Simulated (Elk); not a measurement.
Program: Elk.

```
tasks
  0
  110
  115

xctype
  20

rgkmax
  8.0

gmaxvr
  16.0

lmaxapw
  10

lmaxo
  7

lmaxi
  3

nrmtscf
  2.0

nempty
  8

epspot
  1e-06

epsengy
  1e-05

maxscl
  120

hmaxvr
  6.0

lradstp
  4

swidth
  0.003

solscf
  1000

tforce
  .true.

sppath
  './'

avec
  6.14160990503 0.00000000000 0.00000000000
  0.00000000000 6.14160990503 0.00000000000
  0.00000000000 0.00000000000 6.14160990503

atoms
  2
  'Zr.in'
  1
  0.500000000000 0.500000000000 0.500000000000   0.000 0.000 0.000
  'Ru.in'
  1
  0.000000000000 0.000000000000 0.000000000000   0.000 0.000 0.000

ngridk
  9 9 9
```

> Will this run converge, and how?

The run gave up at step 120 without converging. The potential change stalls around 2 × 10⁻⁶ from about step 17 on.

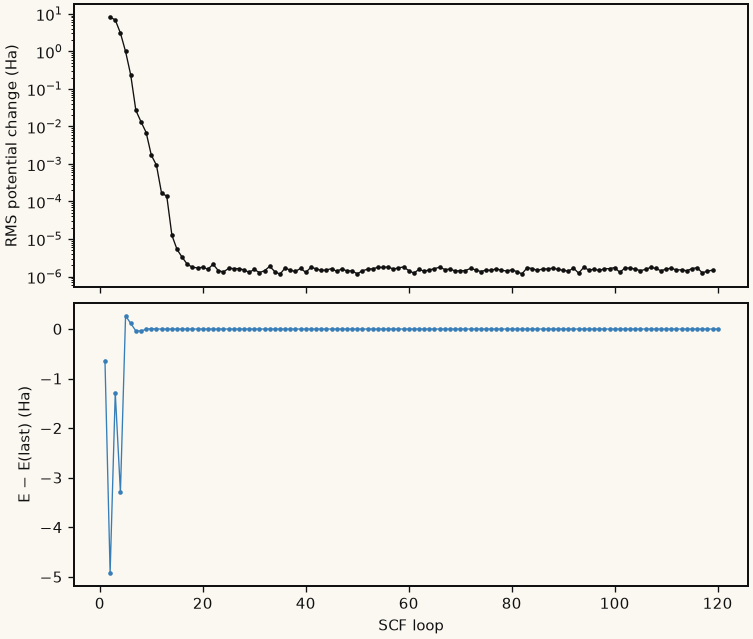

SCF loops of a calculation: RMS potential change, total energy less its last value. The target for the potential change is 10⁻⁶ Ha, and the program also tests an averaged energy change.

Time and hardware: the Elk run behind this (2 atoms in its input) lasted 1.9 min of wall time on one thread (processor not recorded).
